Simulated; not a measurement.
# C2H6O3Si: one molecule under many settings

Aim: run C2H6O3Si under a spread of inputs, and see what each costs and gives.

Method: the settings change from run to run; program: unnamed code, Gaussian basis.

### Step 1. The relaxed structure

The structure was relaxed beforehand with PBE0-D4 in a triple-zeta def2 set.

SMILES `C=C[Si](O)(O)O`, 12 atoms, charge 0, spin multiplicity 1.

Atoms are counted from 1 here; the program's logs count them from 0.

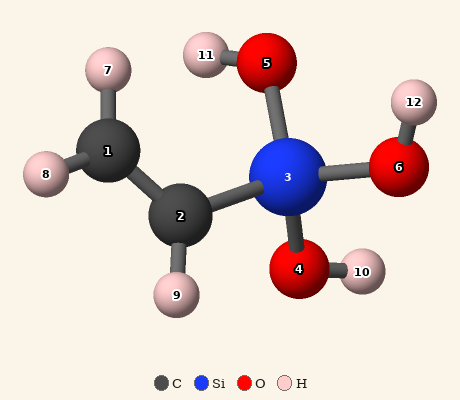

The structure; carbon dark grey, silicon blue, oxygen red, hydrogen pink; atoms are numbered from 1 in the order of the file.

### Step 2. PBE/x2c-TZVPPall

Set apart from the defaults: unrestricted orbitals, atoms shaken by 0.03 Å, finite nuclei, the search for lower states set to full.

The input, in.yaml:

```yaml
crystal:
  periodic: [false, false, false]
  atoms:
    - {symbol: C, position_ang: [-1.479553, -1.402701, 0.051114]}
    - {symbol: C, position_ang: [-0.203376, -1.171724, 0.077566]}
    - {symbol: Si, position_ang: [0.622800, 0.534454, -0.000250]}
    - {symbol: O, position_ang: [1.936950, 0.344274, -0.966403]}
    - {symbol: O, position_ang: [-0.470034, 1.561631, -0.495746]}
    - {symbol: O, position_ang: [1.184595, 1.098147, 1.458413]}
    - {symbol: H, position_ang: [-2.163794, -0.552394, -0.072937]}
    - {symbol: H, position_ang: [-1.894567, -2.394080, 0.082733]}
    - {symbol: H, position_ang: [0.428469, -2.014583, 0.214764]}
    - {symbol: H, position_ang: [2.578791, 0.989443, -0.892832]}
    - {symbol: H, position_ang: [-0.903087, 1.436745, -1.339341]}
    - {symbol: H, position_ang: [0.540387, 1.505628, 1.978274]}
basis:
  gaussian: {orbitals: x2c-TZVPPall, nuclear_model: gaussian}
magnetization: {spin_polarized: true, initial_magnetization: 0}
hamiltonian: {xc: {name: PBE}}
scf: {lower_state_search: full}
```

Run with:

```
> dft run in.yaml --threads 4 --pin off --events-out ev --progress --plain --max-ram 10444MiB
```

What it wrote:

```text
Functional definition: PBE
  name "PBE"
  cite "Perdew, Burke & Ernzerhof, Phys. Rev. Lett. 77, 3865 (1996) doi:10.1103/PhysRevLett.77.3865"
  parent pbe
  parameter kappa = 0.804
  parameter beta = 0.06672455060314922
  exchange = pbe_x(kappa = kappa, mu = beta*pi^2/3)
  correlation = pbe_c(beta = beta)
1469 factors; their error is unknown
mean field evaluation 1: about -16183.0410 eV, gradient 8.2e1 eV
mean field evaluation 2: about -16131.1706 eV, gradient 1.4e2 eV
mean field evaluation 4: about -16205.7024 eV, gradient 1.1e1 eV
mean field evaluation 8: about -16206.2226 eV, gradient 2.3e-1 eV
mean field evaluation 16: about -16206.1971 eV, gradient 6.1e-3 eV
mean field -16206.19713502 eV, -595.5667597571 hartree, gradient 1.4e-5 eV, S^2 0.000000; 0 other end points of the search recorded, 0 dependent functions left out
reference -16206.19717819 eV, -595.5667613434 hartree; 28, 28 occupied and 253, 253 virtual orbitals, 1469 factors
Total energy: -16206.19717819 eV, -595.5667613434 hartree
Relativity: scalar
```

It took 4.9 s on 4 threads of Arm Neoverse V1, shared host; peak memory 0.47 GiB.

⟨S²⟩ 0.000.

### Step 3. B2PLYP/6-31G*

Options: multiplicity 3.

The input, in.yaml:

```yaml
crystal:
  periodic: [false, false, false]
  atoms:
    - {symbol: C, position_ang: [-1.486984, -1.381065, 0.024026]}
    - {symbol: C, position_ang: [-0.172869, -1.183199, 0.089498]}
    - {symbol: Si, position_ang: [0.606435, 0.490508, 0.011152]}
    - {symbol: O, position_ang: [1.900002, 0.332175, -0.972975]}
    - {symbol: O, position_ang: [-0.485972, 1.611217, -0.490395]}
    - {symbol: O, position_ang: [1.156907, 1.043588, 1.449757]}
    - {symbol: H, position_ang: [-2.182865, -0.554194, -0.090306]}
    - {symbol: H, position_ang: [-1.929618, -2.371304, 0.086674]}
    - {symbol: H, position_ang: [0.471995, -2.052051, 0.209700]}
    - {symbol: H, position_ang: [2.558905, 1.027829, -0.939262]}
    - {symbol: H, position_ang: [-0.886283, 1.478093, -1.350563]}
    - {symbol: H, position_ang: [0.527248, 1.503203, 2.006694]}
basis:
  gaussian: {orbitals: "6-31G*"}
magnetization: {spin_polarized: true, initial_magnetization: 2}
hamiltonian: {xc: {name: B2PLYP}}
output: {forces: true}
```

Launched as before.

What it wrote (excerpt; [...] marks lines left out):

```text
Functional definition: B2PLYP
  name "B2PLYP"
  cite "Grimme, J. Chem. Phys. 124, 034108 (2006) doi:10.1063/1.2148954"
  cite "Becke, Phys. Rev. A 38, 3098 (1988) doi:10.1103/PhysRevA.38.3098"
  cite "Lee, Yang & Parr, Phys. Rev. B 37, 785 (1988) doi:10.1103/PhysRevB.37.785"
[...]
1018 factors; integrals over basis functions are off by at most 1.5e-3 eV
[...]
mean field -16169.71930409 eV, -594.2262241958 hartree, gradient 1.8e-6 eV, S^2 2.009290; 0 other end points of the search recorded, 0 dependent functions left out
10 core orbitals not correlated: weight in the atoms' cores, before any rotation towards them, 1.000 or more for the frozen orbitals, at most 0.000 for the correlated occupied ones
reference -16169.71945138 eV, -594.2262296086 hartree; 19, 17 occupied and 77, 79 virtual orbitals, 1018 factors
second order -27.19086565 eV of doubles, -0.00000000 eV of singles
[...]
Atom 2 at     0.606435     0.490508     0.011152 Å, force    -0.017011    -1.027119     0.013928 eV/Å
Atom 3 at     1.900002     0.332175    -0.972975 Å, force     0.291700    -0.355792    -0.435992 eV/Å
Atom 4 at    -0.485972     1.611217    -0.490395 Å, force    -0.334623     0.466297     0.232715 eV/Å
Atom 5 at     1.156907     1.043588     1.449757 Å, force     0.550542     0.161134     0.406258 eV/Å
Atom 6 at    -2.182865    -0.554194    -0.090306 Å, force    -0.035313    -0.163196     0.029047 eV/Å
Atom 7 at    -1.929618    -2.371304     0.086674 Å, force    -0.106187     0.144968    -0.025413 eV/Å
Atom 8 at     0.471995    -2.052051     0.209700 Å, force     0.094749     0.146459    -0.020465 eV/Å
Atom 9 at     2.558905     1.027829    -0.939262 Å, force     0.293915     0.337593     0.061700 eV/Å
Atom 10 at    -0.886283     1.478093    -1.350563 Å, force    -0.170428    -0.069853    -0.389105 eV/Å
Atom 11 at     0.527248     1.503203     2.006694 Å, force    -0.277702     0.228560     0.219831 eV/Å
Dipole moment:    -0.258093     0.092602    -0.076080 e Å
```

Wall time 8 s (4 threads of Arm Neoverse V1, shared host); peak memory 0.39 GiB.

Largest force 10.521 eV/Å, dipole 1.37 D, ⟨S²⟩ 2.009.

### Step 4. revPBE0/def2-SVP

This run has D3(BJ) with three-body dispersion, high accuracy.

in.yaml: that of step 3 with these lines changed.

```diff
@@ -16,5 +16,5 @@
 basis:
-  gaussian: {orbitals: "6-31G*"}
-magnetization: {spin_polarized: true, initial_magnetization: 2}
-hamiltonian: {xc: {name: B2PLYP}}
+  gaussian: {orbitals: def2-SVP}
+hamiltonian: {xc: {name: revPBE0}, dispersion: d3bjatm}
+accuracy: high
 output: {forces: true}
```

Launched as before.

What it wrote (excerpt; [...] marks lines left out):

```text
Functional definition: revPBE0
  name "revPBE0"
  cite "Zhang & Yang, Phys. Rev. Lett. 80, 890 (1998) doi:10.1103/PhysRevLett.80.890"
  cite "Adamo & Barone, J. Chem. Phys. 110, 6158 (1999) doi:10.1063/1.478522"
  cite "Perdew, Burke & Ernzerhof, Phys. Rev. Lett. 77, 3865 (1996) doi:10.1103/PhysRevLett.77.3865"
[...]
2689 factors; integrals over basis functions are off by at most 8.1e-9 eV
[...]
mean field -16179.31994986 eV, -594.5790414206 hartree, gradient 3.5e-8 eV, S^2 0.000000; 0 other end points of the search recorded, 0 dependent functions left out
[...]
reference -16179.31995324 eV, -594.5790415447 hartree; 28, 28 occupied and 90, 90 virtual orbitals, 2689 factors
Total energy: -16179.87484145 eV, -594.5994333102 hartree
Atom 0 at    -1.486984    -1.381065     0.024026 Å, force    -0.259806    -0.040598    -0.009213 eV/Å
[...]
Atom 2 at     0.606435     0.490508     0.011152 Å, force    -0.205537    -0.500792     0.039855 eV/Å
Atom 3 at     1.900002     0.332175    -0.972975 Å, force     0.518391    -0.187009    -0.499629 eV/Å
Atom 4 at    -0.485972     1.611217    -0.490395 Å, force    -0.471055     0.534917    -0.121407 eV/Å
Atom 5 at     1.156907     1.043588     1.449757 Å, force     0.352861     0.200058     0.613807 eV/Å
Atom 6 at    -2.182865    -0.554194    -0.090306 Å, force    -0.212779     0.270294    -0.047245 eV/Å
Atom 7 at    -1.929618    -2.371304     0.086674 Å, force    -0.152543    -0.313021     0.019616 eV/Å
Atom 8 at     0.471995    -2.052051     0.209700 Å, force     0.202508    -0.248438     0.033117 eV/Å
Atom 9 at     2.558905     1.027829    -0.939262 Å, force     0.082825     0.112938     0.018924 eV/Å
Atom 10 at    -0.886283     1.478093    -1.350563 Å, force    -0.066051    -0.038216    -0.121560 eV/Å
Atom 11 at     0.527248     1.503203     2.006694 Å, force    -0.089606     0.063259     0.078012 eV/Å
Dipole moment:    -0.238186     0.128162    -0.079907 e Å
```

Run time: 5.5 s. Hardware: 4 threads of Arm Neoverse V1, shared host; peak memory 0.55 GiB.

Largest force 0.744 eV/Å, dipole 1.35 D.

### Step 5. wPBEh/def2-TZVPD

Set apart from the defaults: multiplicity 3, restricted open-shell orbitals.

in.yaml: that of step 4 with these lines changed.

```diff
@@ -16,5 +16,5 @@
 basis:
-  gaussian: {orbitals: def2-SVP}
-hamiltonian: {xc: {name: revPBE0}, dispersion: d3bjatm}
-accuracy: high
+  gaussian: {orbitals: def2-TZVPD}
+magnetization: {spin_polarized: false, initial_magnetization: 2}
+hamiltonian: {xc: {name: wPBEh}}
 output: {forces: true}
```

The command is unchanged.

What it wrote (excerpt; [...] marks lines left out):

```text
Functional definition: wPBEh
  name "wPBEh"
  cite "Heyd, Scuseria & Ernzerhof, J. Chem. Phys. 118, 8207 (2003) doi:10.1063/1.1564060"
  cite "Krukau, Vydrov, Izmaylov & Scuseria, J. Chem. Phys. 125, 224106 (2006) doi:10.1063/1.2404663"
  cite "Heyd & Scuseria, J. Chem. Phys. 120, 7274 (2004) doi:10.1063/1.1668634"
  cite "Ernzerhof & Perdew, J. Chem. Phys. 109, 3313 (1998) doi:10.1063/1.476928"
  cite "Perdew, Burke & Ernzerhof, Phys. Rev. Lett. 77, 3865 (1996) doi:10.1103/PhysRevLett.77.3865"
  parent pbe
[...]
1502 factors; their error is unknown
181 factors; integrals over basis functions are off by at most 4.8e-7 eV
[...]
mean field -16182.76422618 eV, -594.7056162404 hartree, gradient 4.0e-5 eV, S^2 2.000000; 2 other end points of the search recorded, 0 dependent functions left out
[...]
Atom 2 at     0.606435     0.490508     0.011152 Å, force     0.150136    -0.687335    -0.032869 eV/Å
Atom 3 at     1.900002     0.332175    -0.972975 Å, force     0.099346     0.070504    -0.010499 eV/Å
Atom 4 at    -0.485972     1.611217    -0.490395 Å, force    -0.067727    -0.018891     0.000192 eV/Å
Atom 5 at     1.156907     1.043588     1.449757 Å, force     0.037753     0.156469     0.113940 eV/Å
Atom 6 at    -2.182865    -0.554194    -0.090306 Å, force    -0.037627    -0.177625     0.045107 eV/Å
Atom 7 at    -1.929618    -2.371304     0.086674 Å, force    -0.078120     0.159411    -0.029403 eV/Å
Atom 8 at     0.471995    -2.052051     0.209700 Å, force     0.097389     0.176008    -0.028130 eV/Å
Atom 9 at     2.558905     1.027829    -0.939262 Å, force     0.066283     0.024722    -0.007488 eV/Å
Atom 10 at    -0.886283     1.478093    -1.350563 Å, force    -0.030837     0.042245    -0.033404 eV/Å
Atom 11 at     0.527248     1.503203     2.006694 Å, force     0.013527     0.033067     0.035105 eV/Å
Dipole moment:    -0.223144     0.057547    -0.060352 e Å
```

Run time: 20 s. Hardware: 4 threads of Arm Neoverse V1, shared host; peak memory 1.5 GiB.

Largest force 9.673 eV/Å, dipole 1.14 D.

### Step 6. wB97/def2-TZVPD

This run has coordinates scaled by 1.25, finite nuclei, high accuracy.

The input, in.yaml:

```yaml
crystal:
  periodic: [false, false, false]
  atoms:
    - {symbol: C, position_ang: [-1.858731, -1.726331, 0.030033]}
    - {symbol: C, position_ang: [-0.216086, -1.478999, 0.111872]}
    - {symbol: Si, position_ang: [0.758043, 0.613135, 0.013940]}
    - {symbol: O, position_ang: [2.375002, 0.415219, -1.216218]}
    - {symbol: O, position_ang: [-0.607465, 2.014022, -0.612994]}
    - {symbol: O, position_ang: [1.446134, 1.304485, 1.812196]}
    - {symbol: H, position_ang: [-2.728581, -0.692742, -0.112882]}
    - {symbol: H, position_ang: [-2.412022, -2.964129, 0.108343]}
    - {symbol: H, position_ang: [0.589994, -2.565063, 0.262125]}
    - {symbol: H, position_ang: [3.198631, 1.284786, -1.174077]}
    - {symbol: H, position_ang: [-1.107854, 1.847617, -1.688204]}
    - {symbol: H, position_ang: [0.659060, 1.879003, 2.508368]}
basis:
  gaussian: {orbitals: def2-TZVPD, nuclear_model: gaussian}
hamiltonian: {xc: {name: wB97}}
accuracy: high
output: {forces: true}
```

Launched as before.

What it wrote (excerpt; [...] marks lines left out):

```text
Functional definition: wB97
  name "wB97"
  cite "Chai & Head-Gordon, J. Chem. Phys. 128, 084106 (2008) doi:10.1063/1.2834918"
  cite "Becke, J. Chem. Phys. 107, 8554 (1997) doi:10.1063/1.475007"
[...]
  # The coefficients of nought are those of the uniform gas.
[...]
      + integral(e_c_pw_opposite_spin*poly(b97_u_opposite, 1, cos1, cos2, cos3, cos4))
4907 factors; integrals over basis functions are off by at most 2.4e-8 eV
1241 factors; integrals over basis functions are off by at most 2.1e-9 eV
[...]
mean field -16183.35226659 eV, -594.7272263272 hartree, gradient 4.8e-8 eV, S^2 0.000000; 0 other end points of the search recorded, 0 dependent functions left out
[...]
reference -16183.35226487 eV, -594.7272262637 hartree; 28, 28 occupied and 263, 263 virtual orbitals, 4907 factors
Total energy: -16183.35226487 eV, -594.7272262637 hartree
[...]
Atom 2 at     0.758043     0.613135     0.013940 Å, force     0.299343     1.213023    -0.087559 eV/Å
Atom 3 at     2.375002     0.415219    -1.216218 Å, force     0.080781     4.157840     2.873293 eV/Å
Atom 4 at    -0.607465     2.014022    -0.612994 Å, force     0.619565    -3.562800    -3.327769 eV/Å
Atom 5 at     1.446134     1.304485     1.812196 Å, force    -4.826688     1.036523    -0.848152 eV/Å
Atom 6 at    -2.728581    -0.692742    -0.112882 Å, force     3.307014    -3.624571     0.520003 eV/Å
Atom 7 at    -2.412022    -2.964129     0.108343 Å, force     2.227931     4.397327    -0.269352 eV/Å
Atom 8 at     0.589994    -2.565063     0.262125 Å, force    -2.870752     3.911123    -0.539728 eV/Å
Atom 9 at     3.198631     1.284786    -1.174077 Å, force    -4.376429    -3.985780     0.221179 eV/Å
Atom 10 at    -1.107854     1.847617    -1.688204 Å, force     2.800263     0.319256     5.214613 eV/Å
Atom 11 at     0.659060     1.879003     2.508368 Å, force     3.428583    -2.899247    -3.860567 eV/Å
Dipole moment:    -0.395952    -0.136505    -0.061680 e Å
```

It took 50 s on 4 threads of Arm Neoverse V1, shared host; peak memory 3.2 GiB.

Largest force 5.928 eV/Å, dipole 2.03 D.

### Step 7. BLYP/pcseg-2

This run has relativity set to none, high accuracy.

The input, in.yaml:

```yaml
crystal:
  periodic: [false, false, false]
  atoms:
    - {symbol: C, position_ang: [-1.486984, -1.381065, 0.024026]}
    - {symbol: C, position_ang: [-0.172869, -1.183199, 0.089498]}
    - {symbol: Si, position_ang: [0.606435, 0.490508, 0.011152]}
    - {symbol: O, position_ang: [1.900002, 0.332175, -0.972975]}
    - {symbol: O, position_ang: [-0.485972, 1.611217, -0.490395]}
    - {symbol: O, position_ang: [1.156907, 1.043588, 1.449757]}
    - {symbol: H, position_ang: [-2.182865, -0.554194, -0.090306]}
    - {symbol: H, position_ang: [-1.929618, -2.371304, 0.086674]}
    - {symbol: H, position_ang: [0.471995, -2.052051, 0.209700]}
    - {symbol: H, position_ang: [2.558905, 1.027829, -0.939262]}
    - {symbol: H, position_ang: [-0.886283, 1.478093, -1.350563]}
    - {symbol: H, position_ang: [0.527248, 1.503203, 2.006694]}
basis:
  gaussian: {orbitals: pcseg-2}
hamiltonian: {xc: {name: BLYP}, pseudopotentials: {relativity: none}}
accuracy: high
output: {forces: true}
```

Same command.

What it wrote (excerpt; [...] marks lines left out):

```text
Functional definition: BLYP
  name "BLYP"
  cite "Becke, Phys. Rev. A 38, 3098 (1988) doi:10.1103/PhysRevA.38.3098"
  cite "Lee, Yang & Parr, Phys. Rev. B 37, 785 (1988) doi:10.1103/PhysRevB.37.785"
[...]
4932 factors; integrals over basis functions are off by at most 2.7e-8 eV
[...]
mean field -16196.59926903 eV, -595.2140446877 hartree, gradient 1.7e-8 eV, S^2 0.000000; 0 other end points of the search recorded, 0 dependent functions left out
[...]
reference -16196.59933534 eV, -595.2140471244 hartree; 28, 28 occupied and 240, 240 virtual orbitals, 4932 factors
Total energy: -16196.59933534 eV, -595.2140471244 hartree
Atom 0 at    -1.486984    -1.381065     0.024026 Å, force    -0.487265    -0.134601    -0.013901 eV/Å
Atom 1 at    -0.172869    -1.183199     0.089498 Å, force     0.383400    -0.046012     0.020964 eV/Å
Atom 2 at     0.606435     0.490508     0.011152 Å, force    -0.122400    -0.376345     0.004462 eV/Å
Atom 3 at     1.900002     0.332175    -0.972975 Å, force     0.226135    -0.371424    -0.392103 eV/Å
Atom 4 at    -0.485972     1.611217    -0.490395 Å, force    -0.229863     0.507622     0.169188 eV/Å
Atom 5 at     1.156907     1.043588     1.449757 Å, force     0.487672     0.015817     0.325344 eV/Å
Atom 6 at    -2.182865    -0.554194    -0.090306 Å, force    -0.128003     0.066456    -0.016305 eV/Å
Atom 7 at    -1.929618    -2.371304     0.086674 Å, force    -0.090572    -0.123838     0.008438 eV/Å
Atom 8 at     0.471995    -2.052051     0.209700 Å, force     0.101121    -0.119956     0.019378 eV/Å
Atom 9 at     2.558905     1.027829    -0.939262 Å, force     0.381136     0.332828    -0.037471 eV/Å
Atom 10 at    -0.886283     1.478093    -1.350563 Å, force    -0.247156     0.000601    -0.436017 eV/Å
Atom 11 at     0.527248     1.503203     2.006694 Å, force    -0.274205     0.248850     0.348023 eV/Å
Dipole moment:    -0.241369     0.087450    -0.068481 e Å
```

Run time: 22 s. Hardware: 4 threads of Arm Neoverse V1, shared host; peak memory 2 GiB.

Largest force 0.586 eV/Å, dipole 1.28 D.

### Step 8. SPW92/x2c-TZVPPall

This run has coordinates scaled by 1.05, a point charge of 1.00 e beside it.

The input, in.yaml:

```yaml
crystal:
  periodic: [false, false, false]
  atoms:
    - {symbol: C, position_ang: [-1.561334, -1.450118, 0.025228]}
    - {symbol: C, position_ang: [-0.181512, -1.242359, 0.093973]}
    - {symbol: Si, position_ang: [0.636757, 0.515033, 0.011710]}
    - {symbol: O, position_ang: [1.995002, 0.348784, -1.021623]}
    - {symbol: O, position_ang: [-0.510271, 1.691778, -0.514915]}
    - {symbol: O, position_ang: [1.214752, 1.095767, 1.522244]}
    - {symbol: H, position_ang: [-2.292008, -0.581903, -0.094821]}
    - {symbol: H, position_ang: [-2.026098, -2.489869, 0.091008]}
    - {symbol: H, position_ang: [0.495595, -2.154653, 0.220185]}
    - {symbol: H, position_ang: [2.686850, 1.079220, -0.986225]}
    - {symbol: H, position_ang: [-0.930597, 1.551998, -1.418091]}
    - {symbol: H, position_ang: [0.553610, 1.578363, 2.107029]}
basis:
  gaussian: {orbitals: x2c-TZVPPall, point_charges: [{charge: 1.00, position_ang: [6.455, -0.978, 0.600]}]}
hamiltonian: {xc: {name: SPW92}}
```

The command is unchanged.

What it wrote:

```text
Functional definition: SPW92
  name "SPW92"
  cite "Dirac, Proc. Camb. Phil. Soc. 26, 376 (1930) doi:10.1017/S0305004100016108"
  cite "Slater, Phys. Rev. 81, 385 (1951) doi:10.1103/PhysRev.81.385"
  cite "Perdew & Wang, Phys. Rev. B 45, 13244 (1992) doi:10.1103/PhysRevB.45.13244"
  exchange = slater_x
  correlation = pw_c
1469 factors; their error is unknown
mean field evaluation 1: about -16102.1833 eV, gradient 1.1e2 eV
mean field evaluation 2: about -16038.5769 eV, gradient 2.1e2 eV
mean field evaluation 4: about -16123.0453 eV, gradient 1.6e1 eV
mean field evaluation 8: about -16123.6930 eV, gradient 2.5e-1 eV
mean field evaluation 16: about -16123.6702 eV, gradient 1.4e-3 eV
mean field -16123.67021092 eV, -592.5339512350 hartree, gradient 8.1e-5 eV, S^2 0.000000; 0 other end points of the search recorded, 0 dependent functions left out
reference -16123.67025182 eV, -592.5339527382 hartree; 28, 28 occupied and 253, 253 virtual orbitals, 1469 factors
Total energy: -16123.67025182 eV, -592.5339527382 hartree
Relativity: scalar
```

It took 1.7 s on 4 threads of Arm Neoverse V1, shared host; peak memory 0.38 GiB.

[end of part 1 of 2]
